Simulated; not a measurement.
# Formation energy of F_i in KF

An F interstitial, placed in a void with 8 neighbours (F_i) in KF (Fm3̄m), in a supercell of 54 atoms, by HSE06. Zero on the horizontal axis is the valence edge.

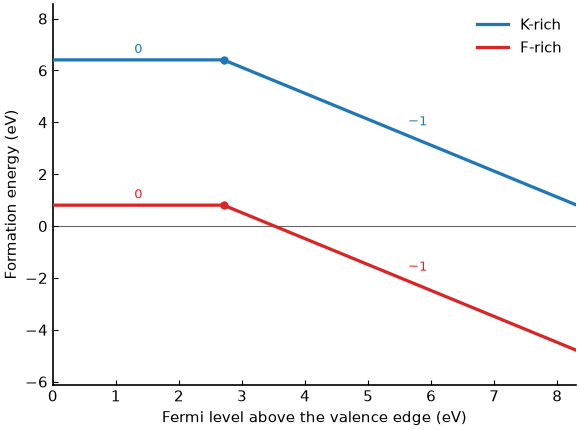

As the Fermi level rises through the gap, the lowest state goes 0 → −1. The transition level is ε(0/−1) = 2.71 eV, counted from the valence edge. Going from K-rich to F-rich conditions lowers all formation energies by 5.60 eV and leaves the transition levels where they are. Under F-rich conditions the energy falls below zero for some positions of the Fermi level, where the crystal would take up the defect by itself. Compounds other than the host aren't considered in these limits. Charge states from 0 to −1 were run. Only this site was run; in some charge states another one may be lower. Charged states carry corrections for the periodic images and the potential's zero, of up to 0.29 eV. The gap is 8.29 eV in HSE06; for gaps this wide it too falls short as a rule.

Unless a measurement is named, the values are calculated.

Measured cost of this study's runs, whether or not they are used above, all on 4 threads of Arm Neoverse V1, shared host:

| run | level | formula | atoms | charge | k-mesh | cutoff | wall time |
| --- | --- | --- | --- | --- | --- | --- | --- |
| relaxation of atoms, from a saved state | HSE06 | K27F28 | 55 | -1 | 1×1×1 | 420 eV | 1.9 min |
| relaxation of atoms, from a saved state | HSE06, spin-polarised | K27F28 | 55 | 0 | 1×1×1 | 420 eV | 36 min |
| SCF, from a saved state | HSE06 | K27F28 | 55 | -1 | 1×1×1 | 420 eV | 4.6 min |
| SCF and fields at the nuclei, from a saved state | HSE06, spin-polarised | K27F28 | 55 | 0 | 1×1×1 | 420 eV | 12 min |
| SCF | HSE06 | KF | 54 | 0 | 1×1×1 | 420 eV | 4 min |
| SCF | HSE06 | KF | 2 | 0 | 8×8×8 | 420 eV | 7.8 s |
| place-levels (post-processing) | HSE06 | K27F28 | 55 | 0 | – | – | 0.18 s |

Each time is that of one step. Some steps read the files of earlier runs, which need not all be listed here.
